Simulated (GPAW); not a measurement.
**Bands by layer and vacuum level of the (110) face of bcc Li (6-atom slab)**

Wanted: the bands by layer, the work function or ionisation potential, and valence spectra of the (110) face of bcc Li (6-atom slab).

Calculated with GPAW 26.7.0; DFT, PBEsol, PAW datasets of GPAW, plane waves, scalar-relativistic.

## Step 1: Set-up

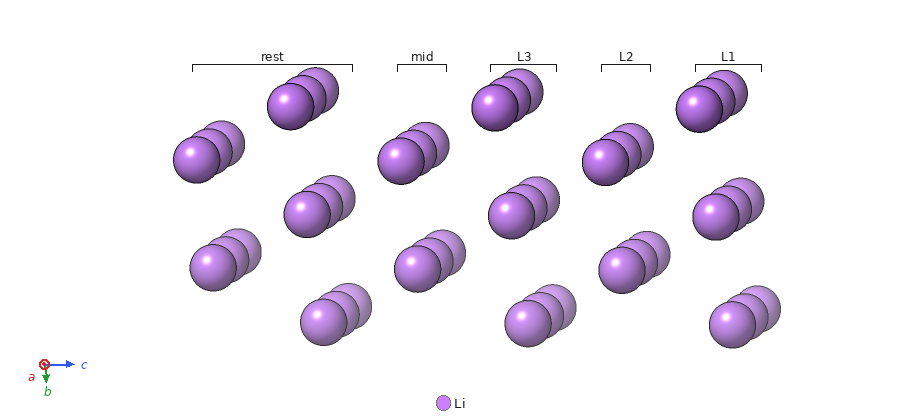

Start, viewed from the side, with the c axis across the page; lithium purple. 2×2×1 cells are drawn. Some periodic images of atoms are drawn too.

The cell holds 6 atoms: 6 Li. Cell: a = 3.039 Å, b = 4.963 Å, c = 25.407 Å, α = 90.0°, β = 90.0°, γ = 144.7°. It derives from Li. How the cell was made: stoichiometric; both faces alike. Regions: L1, 1 atom (1 Li); L2, 1 atom (1 Li); L3, 1 atom (1 Li); mid, 1 atom (1 Li); rest, 2 atoms (2 Li). Vacuum lies along c.

As a file:

```cif
data_structure
_symmetry_space_group_name_H-M 'P 1'
_symmetry_Int_Tables_number 1
_cell_length_a 3.0391
_cell_length_b 4.9629
_cell_length_c 25.4072
_cell_angle_alpha 90.000
_cell_angle_beta 90.000
_cell_angle_gamma 144.736
_cell_volume 221.25
loop_
_atom_site_label
_atom_site_type_symbol
_atom_site_fract_x
_atom_site_fract_y
_atom_site_fract_z
_atom_site_occupancy
Li1 Li 0.00000 0.00000 0.74417 1
Li2 Li 0.00000 0.50000 0.64650 1
Li3 Li 0.00000 0.00000 0.54883 1
Li4 Li 0.00000 0.50000 0.45117 1
Li5 Li 0.00000 0.00000 0.35350 1
Li6 Li 0.00000 0.50000 0.25583 1
```

## Step 2: Relaxation

The cut or typed positions aren't at rest, and spectra shift with geometry, so the relaxation comes first. 2 atoms are held to stand for the bulk.

Contents of run.py:

```python
import json
import numpy as np
from ase import Atoms
from ase.parallel import paropen
from gpaw import GPAW, PW, FermiDirac, Mixer, MixerDif, setup_paths
from ase.constraints import FixAtoms
from ase.optimize import BFGS

setup_paths.insert(0, '.')
atoms = Atoms(['Li', 'Li', 'Li', 'Li', 'Li', 'Li'],
              cell=[[3.039143, 0.0, 0.0], [-4.052191, 2.865331, 0.0], [0.0, 0.0, 25.407249]],
              scaled_positions=[[1.0, 1.0, 0.744168], [1.0, 0.5, 0.646501], [1.0, 1.0, 0.548834], [1.0, 0.5, 0.451166], [1.0, 1.0, 0.353499], [1.0, 0.5, 0.255832]],
              pbc=(True, True, True))
params = dict(mode=PW(500),
              xc='PBEsol',
              kpts={'size': (16, 16, 1), 'gamma': True},
              occupations=FermiDirac(0.05),
              nbands=-8,
              maxiter=200,
              txt='gs.txt',
              mixer=Mixer(0.05, 8, 80))
atoms.set_constraint(FixAtoms([2, 3]))
atoms.calc = calc = GPAW(**params)
opt = BFGS(atoms, trajectory='relax.traj', logfile='relax.log')
done = opt.run(fmax=0.03, steps=45)
atoms.get_potential_energy()
ef = calc.get_fermi_level()
nk, ns = len(calc.get_ibz_k_points()), calc.get_number_of_spins()
out = dict(free=atoms.get_potential_energy(force_consistent=True), ef=ef, nel=calc.get_number_of_electrons(), cell=atoms.cell[:], frac=atoms.get_scaled_positions(wrap=False),
           eig=[[calc.get_eigenvalues(k, s) for k in range(nk)] for s in range(ns)], forces=atoms.get_forces(apply_constraint=False), done=bool(done))
out['v'] = calc.get_electrostatic_potential().mean(axis=(0, 1))
with paropen('out.json', 'w') as f:
    json.dump(out, f, default=lambda a: a.tolist())
```

Command:

```
$ gpaw-setup -f PBEsol Li > setup.log
$ OMP_NUM_THREADS=1 mpirun -n 4 gpaw python run.py > run.log
```

Log:

```text
__  _  _
 | _ |_)|_||  |
 |__||  | ||/\| - 26.7.0

units:  Angstrom and eV
cores:  4
OpenMP: True

Versions:

Paths:

Git-hashes:

OMP_NUM_THREADS: 1

Environment variables:
  GPAW_CPUPY:          False
  GPAW_DEBUG:          False
  GPAW_MPI_BACKEND:    cgpaw
  GPAW_MPI_OPTIONS:    None
  GPAW_NO_C_EXTENSION: False
  GPAW_NO_GPU_MPI:     False
  GPAW_TRACE:          False
  GPAW_USE_GPUS:       False

Input parameters:
  mode=PW(ecut=500.0),
  kpts=MonkhorstPack(size=(16, 16, 1), gamma=True),
  maxiter=200,
  mixer=Pulay(name='pulay', nmaxold=8, beta=0.05, weight=80, sigma=0.015, g_ss=None),
  nbands=-8,
  occupations=Occupations(name='fermi-dirac', width=0.05, fixmagmom=False),
  xc=XC(name='PBEsol')

Diagonalizing LCAO Hamiltonian
Converting LCAO to pw mode

        Li

            Li

        Li

            Li

        Li

            Li

Atoms  # Å, Bohr magnetons
|   | symbol |         x |        y |         z |    initial magnetic moments |
|---|--------|-----------|----------|-----------|-----------------------------|
| 0 |     Li | -1.013048 | 2.865331 | 18.907262 | ( 0.0000,  0.0000,  0.0000) |
| 1 |     Li |  1.013048 | 1.432665 | 16.425812 | ( 0.0000,  0.0000,  0.0000) |
| 2 |     Li | -1.013048 | 2.865331 | 13.944362 | ( 0.0000,  0.0000,  0.0000) |
| 3 |     Li |  1.013048 | 1.432665 | 11.462887 | ( 0.0000,  0.0000,  0.0000) |
| 4 |     Li | -1.013048 | 2.865331 |  8.981437 | ( 0.0000,  0.0000,  0.0000) |
| 5 |     Li |  1.013048 | 1.432665 |  6.499987 | ( 0.0000,  0.0000,  0.0000) |

Unit cell  # Å
| periodic |         x |        y |         z |   lengths |     angles |
|----------|-----------|----------|-----------|-----------|------------|
|      yes |  3.039143 | 0.000000 |  0.000000 |  3.039143 |  90.000000 |
|      yes | -4.052191 | 2.865331 |  0.000000 |  4.962900 |  90.000000 |
|      yes |  0.000000 | 0.000000 | 25.407249 | 25.407249 | 144.735617 |

Number of symmetries: 2
Symmetry operations  # r_c * U_cc + t_c -> r_c
|   | kind |            matrix            |
|---|------|------------------------------|
| 0 |  E   |  1, 0, 0,  0, 1, 0,  0, 0, 1 |
| 1 |  C2  | -1, 0, 0,  0,-1, 0,  0, 0, 1 |

BZ-sampling:
  Number of BZ points: 256
  Number of IBZ points: 130

  Monkhorst-Pack size: [16, 16, 1]
  Monkhorst-Pack shift: [0.03125, 0.03125, 0.0]

K-points  # in reciprocal-cell coordinates
|     |                                coordinates |     weight |
|-----|--------------------------------------------|------------|
|   0 | (  0.00000000,   0.00000000,   0.00000000) | 0.00390625 |
|   1 | (  0.00000000,   0.06250000,   0.00000000) | 0.00781250 |
|   2 | (  0.00000000,   0.12500000,   0.00000000) | 0.00781250 |
|   3 | (  0.00000000,   0.18750000,   0.00000000) | 0.00781250 |
|   4 | (  0.00000000,   0.25000000,   0.00000000) | 0.00781250 |
|   5 | (  0.00000000,   0.31250000,   0.00000000) | 0.00781250 |
|   6 | (  0.00000000,   0.37500000,   0.00000000) | 0.00781250 |
|   7 | (  0.00000000,   0.43750000,   0.00000000) | 0.00781250 |
|   8 | (  0.00000000,   0.50000000,   0.00000000) | 0.00390625 |
|   9 | (  0.06250000,  -0.43750000,   0.00000000) | 0.00781250 |
| ... |                                            |            |
| 129 | (  0.50000000,   0.50000000,   0.00000000) | 0.00390625 |

Plane wave coefficients: 5687
Cutoff: 500.0 eV

Spin-components: 1 (collinear spins)
Bands:           11
Projectors:      30
Spin-degeneracy: 2
Datatype:        complex128

  Storage: CPU
  Wave functions: 129_477_920 bytes (32_369_480 per core)
  Projectors: 235_414_400 bytes (58_853_600 per core)

Parallelization:
  kpt:    4
  domain: 1
  band:   1

Density:
  Valence electrons: 6.0
  Components: 1
  Grid points: [ 16  27 135]
  Charge: 0.0  # |e|

Potential:
  Grid points: [ 16  27 135]

species:
  Li:
    name:    Lithium
    Z:       3.0
    valence: 1
    core:    2
    charge:  0.0  # [|e|]
    compensation charges:
      type: gauss
      rc: 0.33  # [Å]
      lmax: 2
    cutoffs:
      filter: 1.91  # [Å]
      core: 2.55  # [Å]
    projectors
    | kind |    occ | energy [eV] | rcut [Å] |
    |------|--------|-------------|----------|
    |   2s |  1.000 |      -2.822 |    1.058 |
    |   2p |  0.000 |      -1.056 |    1.058 |
    |    s |        |      24.389 |    1.058 |
    |    p |        |      26.155 |    1.058 |
    |    d |        |       0.000 |    1.058 |

    Using partial waves for Li as LCAO basis

Reference energy: -1206.215239  # eV

eigensolver:
  PPCG
  Converge bands: occupied
  niter=2

density mixing:
  Pulay-Mixer
  Linear mixing parameters: 0.05
  Old densities: 8
  Fourier metric: weight=80, sigma=0.015

occupation numbers:
  Fermi-Dirac:
    width: 0.0500  # eV

poisson solver:
  ecut: 4000.0  # eV

xc functional:
  name: PBEsol with 2 nearest neighbor stencil

Initialization done in: 2.127 s

convergence criteria:
- Maximum [total energy] change in last 3 cyles: 0.0005 eV / valence electron
- Maximum integral of absolute [dens]ity change: 0.0001 electrons / valence electron
- Maximum integral of absolute [eigenst]ate change: 4e-08 eV^2 / valence electron
maximum number of iterations: 200

SCF iterations
|iter     |     time |      energy | eigst |  dens |
|---------|----------|-------------|-------|-------|
|iter:   1|       0s |  -11.616049 | -0.16 |       |
|iter:   2|       2s |  -11.350714 | -1.40 | -0.69 |
|iter:   3|       4s |  -11.302530 | -2.80 | -0.85 |
|iter:   4|       6s |  -11.227083 | -3.12 | -0.93 |
|iter:   5|       8s |  -11.241348 | -3.19 | -1.14 |
|iter:   6|      10s |  -11.214279 | -3.15 | -1.12 |
|iter:   7|      13s |  -11.220068 | -4.28 | -1.53 |
|iter:   8|      15s |  -11.220598 | -3.76 | -1.40 |
|iter:   9|      17s |  -11.218916c| -3.23 | -1.52 |
|iter:  10|      19s |  -11.217705c| -4.93 | -1.90 |
|iter:  11|      21s |  -11.218099c| -4.78 | -2.20 |
|iter:  12|      23s |  -11.217869c| -4.93 | -2.21 |
|iter:  13|      25s |  -11.217867c| -6.33 | -3.32 |
|iter:  14|      27s |  -11.217864c| -7.50c| -3.43 |
|iter:  15|      29s |  -11.217864c| -7.04 | -3.48 |
|iter:  16|      31s |  -11.217865c| -8.23c| -3.80 |
|iter:  17|      32s |  -11.217865c| -8.55c| -4.25c|

Converged in 17 steps
SCF loop duration: 34.042 s (2.002 s/step)
Energy contributions relative to reference atoms: (reference = -1206.215239)

Energy contributions:
  Kinetic:           9.666882
  Coulomb:          -8.698516
  Zero:              0.000202
  External:          0.000000
  Xc:              -12.173659
  Entropy:          -0.025549
  Spinorbit:         0.000000
  ----------------------------
[...]
|iter:  14|     221s |  -11.237841c| -8.62c| -3.56 |
|iter:  15|     223s |  -11.237842c| -8.09c| -3.60 |
|iter:  16|     224s |  -11.237842c| -8.99c| -4.29c|

Converged in 16 steps
SCF loop duration: 30.057 s (1.879 s/step)
Energy contributions relative to reference atoms: (reference = -1206.215239)

Energy contributions:
  Kinetic:          10.754953
  Coulomb:          -9.423471
  Zero:              0.000074
  External:          0.000000
  Xc:              -12.557376
  Entropy:          -0.024044
  Spinorbit:         0.000000
  ----------------------------
  Free energy:     -11.249864
  Extrapolated:    -11.237842

dipole moment: (-3.495048, -4.942833, -0.000547)  # |e|*Ang

Fermi level: -1.107
Eigenvalues  # (at kpt = [0.000, 0.000, 0.000])
| band index |      eig [eV] | occ [0-2] |
|------------|---------------|-----------|
[...]
No gap
No difference between direct/indirect transitions

Forces  # eV/Ang
|       x |       y |        z |
|---------|---------|----------|
[...]
Force computation time: 0.277  # s

[...]
Li

            Li

Atoms  # Å, Bohr magnetons
|   | symbol |         x |        y |         z |    initial magnetic moments |
|---|--------|-----------|----------|-----------|-----------------------------|
[...]
| 4 |     Li | -1.013048 | 2.865331 |  9.018740 | ( 0.0000,  0.0000,  0.0000) |
| 5 |     Li |  1.013048 | 1.432665 |  6.760901 | ( 0.0000,  0.0000,  0.0000) |

Unit cell  # Å
| periodic |         x |        y |         z |   lengths |     angles |
|----------|-----------|----------|-----------|-----------|------------|
|      yes |  3.039143 | 0.000000 |  0.000000 |  3.039143 |  90.000000 |
|      yes | -4.052191 | 2.865331 |  0.000000 |  4.962900 |  90.000000 |
|      yes |  0.000000 | 0.000000 | 25.407249 | 25.407249 | 144.735617 |

Initialization done in: 0.474 s

convergence criteria:
- Maximum [total energy] change in last 3 cyles: 0.0005 eV / valence electron
- Maximum integral of absolute [dens]ity change: 0.0001 electrons / valence electron
- Maximum integral of absolute [eigenst]ate change: 4e-08 eV^2 / valence electron
maximum number of iterations: 200

SCF iterations
|iter     |     time |      energy | eigst |  dens |
|---------|----------|-------------|-------|-------|
|iter:   1|     227s |  -17.576641 | -1.05 |       |
|iter:   2|     229s |  -11.479174 | -1.06 | -0.04 |
|iter:   3|     231s |  -11.254075 | -2.89 | -0.73 |
|iter:   4|     233s |  -11.242760 | -3.95 | -1.28 |
|iter:   5|     235s |  -11.239683 | -4.15 | -1.52 |
|iter:   6|     237s |  -11.239729 | -4.91 | -1.84 |
[...]
|iter:  10|     245s |  -11.242234c| -6.68 | -2.82 |
|iter:  11|     247s |  -11.242159c| -6.51 | -2.59 |
|iter:  12|     249s |  -11.242154c| -7.82c| -3.16 |
|iter:  13|     251s |  -11.242159c| -7.69c| -3.22 |
|iter:  14|     252s |  -11.242159c| -8.71c| -4.06c|

Converged in 14 steps
SCF loop duration: 27.025 s (1.930 s/step)
Energy contributions relative to reference atoms: (reference = -1206.215239)

Energy contributions:
  Kinetic:          11.106992
  Coulomb:          -9.659654
  Zero:              0.000074
  External:          0.000000
  Xc:              -12.677833
  Entropy:          -0.023477
  Spinorbit:         0.000000
  ----------------------------
  Free energy:     -11.253897
  Extrapolated:    -11.242159

dipole moment: (-3.494720, -4.942222, 0.000348)  # |e|*Ang

Fermi level: -1.112
Eigenvalues  # (at kpt = [0.000, 0.000, 0.000])
| band index |      eig [eV] | occ [0-2] |
|------------|---------------|-----------|
[...]
No gap
No difference between direct/indirect transitions

Forces  # eV/Ang
|       x |       y |        z |
|---------|---------|----------|
[...]
| 0.00000 | 0.00000 |  0.06540 |  # Li   4
| 0.00000 | 0.00000 | -0.03261 |  # Li   5

Force computation time: 0.278  # s

        Li

            Li

        Li

            Li

        Li

            Li

Atoms  # Å, Bohr magnetons
|   | symbol |         x |        y |         z |    initial magnetic moments |
|---|--------|-----------|----------|-----------|-----------------------------|
| 0 |     Li | -1.013048 | 2.865331 | 18.613909 | ( 0.0000,  0.0000,  0.0000) |
| 1 |     Li |  1.013048 | 1.432665 | 16.341889 | ( 0.0000,  0.0000,  0.0000) |
| 2 |     Li | -1.013048 | 2.865331 | 13.944362 | ( 0.0000,  0.0000,  0.0000) |
| 3 |     Li |  1.013048 | 1.432665 | 11.462887 | ( 0.0000,  0.0000,  0.0000) |
| 4 |     Li | -1.013048 | 2.865331 |  9.065129 | ( 0.0000,  0.0000,  0.0000) |
| 5 |     Li |  1.013048 | 1.432665 |  6.793680 | ( 0.0000,  0.0000,  0.0000) |

Unit cell  # Å
| periodic |         x |        y |         z |   lengths |     angles |
|----------|-----------|----------|-----------|-----------|------------|
|      yes |  3.039143 | 0.000000 |  0.000000 |  3.039143 |  90.000000 |
|      yes | -4.052191 | 2.865331 |  0.000000 |  4.962900 |  90.000000 |
|      yes |  0.000000 | 0.000000 | 25.407249 | 25.407249 | 144.735617 |

Initialization done in: 0.474 s

convergence criteria:
- Maximum [total energy] change in last 3 cyles: 0.0005 eV / valence electron
- Maximum integral of absolute [dens]ity change: 0.0001 electrons / valence electron
- Maximum integral of absolute [eigenst]ate change: 4e-08 eV^2 / valence electron
maximum number of iterations: 200

SCF iterations
|iter     |     time |      energy | eigst |  dens |
|---------|----------|-------------|-------|-------|
|iter:   1|     254s |  -14.520852 | -1.51 |       |
|iter:   2|     256s |  -11.335384 | -1.58 | -0.18 |
|iter:   3|     259s |  -11.246534 | -3.30 | -0.96 |
|iter:   4|     261s |  -11.245208 | -4.63 | -1.73 |
|iter:   5|     263s |  -11.244859c| -5.63 | -1.89 |
|iter:   6|     265s |  -11.244916c| -4.74 | -1.99 |
|iter:   7|     267s |  -11.244702c| -5.22 | -2.12 |
|iter:   8|     269s |  -11.245097c| -5.63 | -2.43 |
|iter:   9|     271s |  -11.244706c| -5.78 | -2.12 |
|iter:  10|     273s |  -11.244723c| -7.38 | -3.10 |
|iter:  11|     275s |  -11.244701c| -7.51c| -3.09 |
|iter:  12|     277s |  -11.244699c| -7.61c| -3.44 |
|iter:  13|     278s |  -11.244700c| -7.86c| -3.97 |
|iter:  14|     279s |  -11.244700c| -8.92c| -4.06c|

Converged in 14 steps
SCF loop duration: 26.061 s (1.861 s/step)
Energy contributions relative to reference atoms: (reference = -1206.215239)

Energy contributions:
  Kinetic:          11.253515
  Coulomb:          -9.758836
  Zero:              0.000076
  External:          0.000000
  Xc:              -12.727827
  Entropy:          -0.023257
  Spinorbit:         0.000000
  ----------------------------
  Free energy:     -11.256329
  Extrapolated:    -11.244700

dipole moment: (-3.494557, -4.942075, -0.000149)  # |e|*Ang

Fermi level: -1.117
Eigenvalues  # (at kpt = [0.000, 0.000, 0.000])
| band index |      eig [eV] | occ [0-2] |
|------------|---------------|-----------|
[...]
|          3 |        -2.944 |     2.000 |
|          4 |        -2.038 |     2.000 |
|          5 |        -1.119 |     1.019 |
|          6 |        -0.664 |     0.000 |
|          7 |         1.705 |     0.000 |
|          8 |         2.036 |     0.000 |
|          9 |         3.320 |     0.000 |
|         10 |         3.411 |     0.000 |

No gap
No difference between direct/indirect transitions

Forces  # eV/Ang
|       x |       y |        z |
|---------|---------|----------|
| 0.00000 | 0.00000 |  0.01982 |  # Li   0
| 0.00000 | 0.00000 | -0.02393 |  # Li   1
| 0.00000 | 0.00000 | -0.03608 |  # Li   2
| 0.00000 | 0.00000 |  0.03590 |  # Li   3
| 0.00000 | 0.00000 |  0.02467 |  # Li   4
| 0.00000 | 0.00000 | -0.02048 |  # Li   5

Force computation time: 0.277  # s

timing:  # [seconds]
  Total:  283.131  # ━━━━━━━━━━━━━━━━━━━━━━━━━━━━━━━━━━━━━━━━━━━━━━━━━━━━━━━━
  Init:     1.858  # ╸
  SCF:    273.702  # ━━━━━━━━━━━━━━━━━━━━━━━━━━━━━━━━━━━━━━━━━━━━━━━━━━━━━━
  Forces:   2.781  # ╸
  Move:     4.287  # ━

Max RSS: 309.926  # MiB
```

Run time: 4.7 min. Hardware: 4 MPI ranks of Intel Xeon 6975P-C (Granite Rapids), shared host; 19 min of CPU time.

The steps of the relaxation:

| step | energy less that of the first step (eV) | largest force (eV/Å) |
| --- | --- | --- |
| 1 | 0.0000 | 0.1125 |
| 2 | -0.0005 | 0.1113 |
| 3 | -0.0130 | 0.0879 |
| 4 | -0.0142 | 0.0455 |
| 5 | -0.0143 | 0.0486 |
| 6 | -0.0152 | 0.0630 |
| 7 | -0.0165 | 0.0737 |
| 8 | -0.0200 | 0.0820 |
| 9 | -0.0243 | 0.0654 |
| 10 | -0.0268 | 0.0247 |

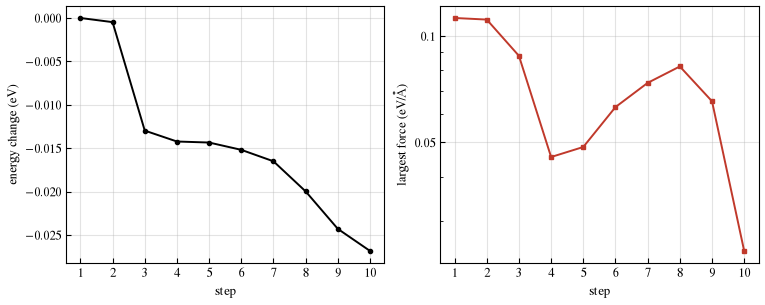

Energy and largest force along the relaxation.

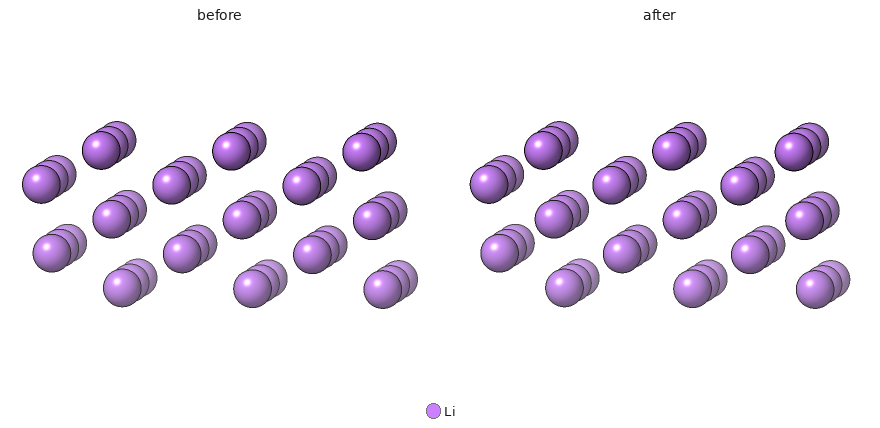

Before and after, at one scale.

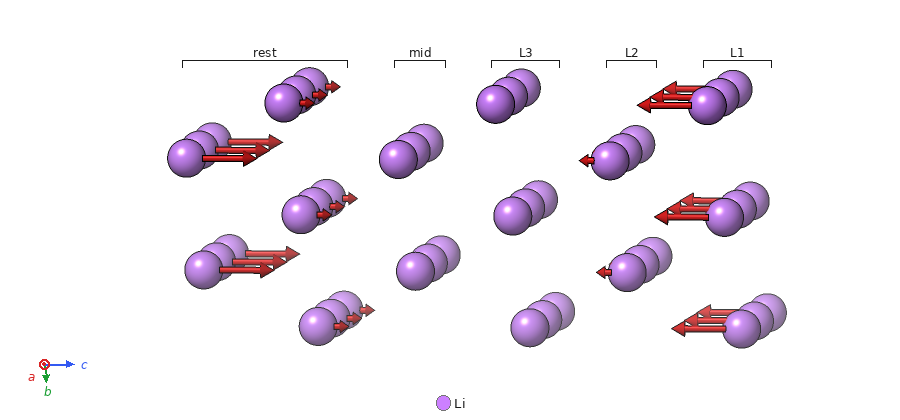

Displacements in the relaxation, exaggerated; the longest in the cell stands for 0.29 Å. 2×2×1 cells are drawn. Some periodic images of atoms are drawn too.

The atoms that moved most (Å):

| atom | dx | dy | dz | length |
| --- | --- | --- | --- | --- |
| Li6 | 0.000 | 0.000 | 0.294 | 0.294 |
| Li1 | 0.000 | 0.000 | -0.293 | 0.293 |
| Li2 | 0.000 | 0.000 | -0.084 | 0.084 |
| Li5 | 0.000 | 0.000 | 0.084 | 0.084 |

Final coordinates:

```xyz
6
Lattice="3.0391 0.0000 0.0000 -4.0522 2.8653 0.0000 0.0000 0.0000 25.4072" Properties=species:S:1:pos:R:3
Li   -1.0130    2.8653   18.6139
Li    1.0130    1.4327   16.3419
Li   -1.0130    2.8653   13.9444
Li    1.0130    1.4327   11.4629
Li   -1.0130    2.8653    9.0651
Li    1.0130    1.4327    6.7937
```

This step gave:

```yaml
free_energy: -11.26 eV
fermi_energy: -1.117 eV
work_function_upper_face: 3.166 eV
work_function_lower_face: 3.166 eV
```

The relaxation ends 4.5 meV an atom lower, with a reported largest force of 0.025 eV/Å.

(Continued in part 2 of 2.)

[Logs are printed without paths, hosts, clocks, repeated set-up lines and the standing remarks that a program may print on its own settings, such as how far it seeks lower states.]

[Hosts, paths, dates, database ids (printed as entryN), source tags and the programs' standing remarks are cut or masked in the printed files.]

[Maps of the electrostatic potential energy from the unnamed code leave out the sawtooth potential of an applied field or a dipole correction, so their vacuum need not be flat; work functions include it.]
